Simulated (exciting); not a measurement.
# The O K edge of SnO₂, electron and core hole interacting

Cassiterite (SnO₂), tetragonal, space group P4₂/mnm (No. 136); a = 4.738 Å and c = 3.187 Å. The absorbing O atom has three Sn at 2.05 Å as nearest neighbours. The O K edge comes from the Bethe–Salpeter equation on PBE bands in exciting, an all-electron program, with 26 empty bands on 3 × 3 × 5 k-points and a Lorentzian half width of 0.45 eV. The curves differ in how much of the interaction between the excited electron and the core hole they keep.

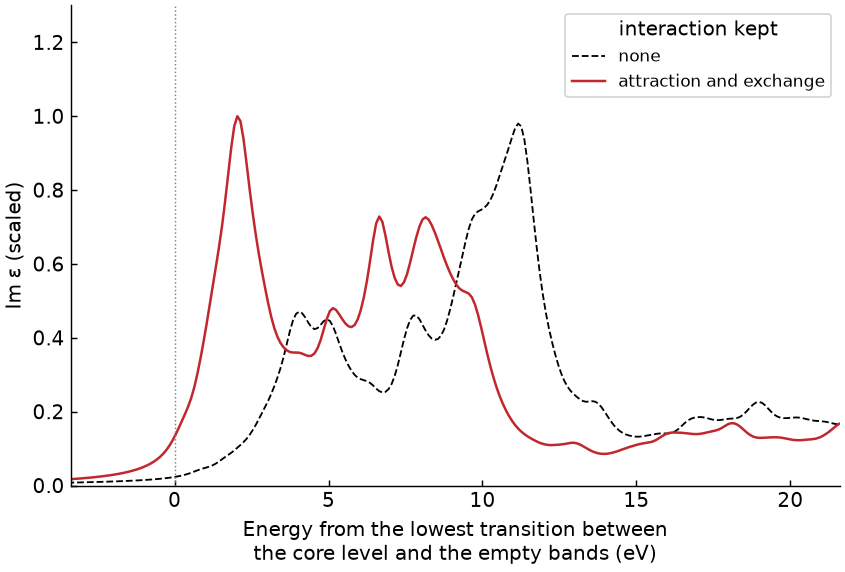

In the range drawn the curve without any interaction is highest at 11.2 eV, the one with the full interaction at 2.1 eV. Of the absorption drawn, the part below 3 eV rises from 4 to 26 %: the attraction between the electron and the hole moves weight down. The first bright line lies 0.3 eV above the plot's zero but 0.5 eV below the lowest transition that this mesh of k-points holds: the core hole attracts the electron, but whether it binds it this run doesn't tell. On 45 k-points such energies aren't converged. Small wiggles at higher energy come partly from the coarse mesh.

Unless a measurement is named, the values are calculated.

Wall times in the study that this comes from, which may hold more runs than are used here (exciting, PBE, LAPW, SnO2, 6 atoms, k-mesh 3×3×5), on shared hosts:

| run | empty bands | hardware | runs | wall time |
| --- | --- | --- | --- | --- |
| SCF | – | 4 MPI ranks of Arm Neoverse V1 | 2 | 72 to 75 s each |
| core-level BSE | 26 | 4 MPI ranks of Arm Neoverse V1 | 1 | 12 min |
| independent-particle core spectrum, from stored matrix elements | 26 | 4 threads of Arm Neoverse V1 | 1 | 1.5 s |

Each time is that of one step. Some steps read the files of earlier runs, which need not all be listed here.
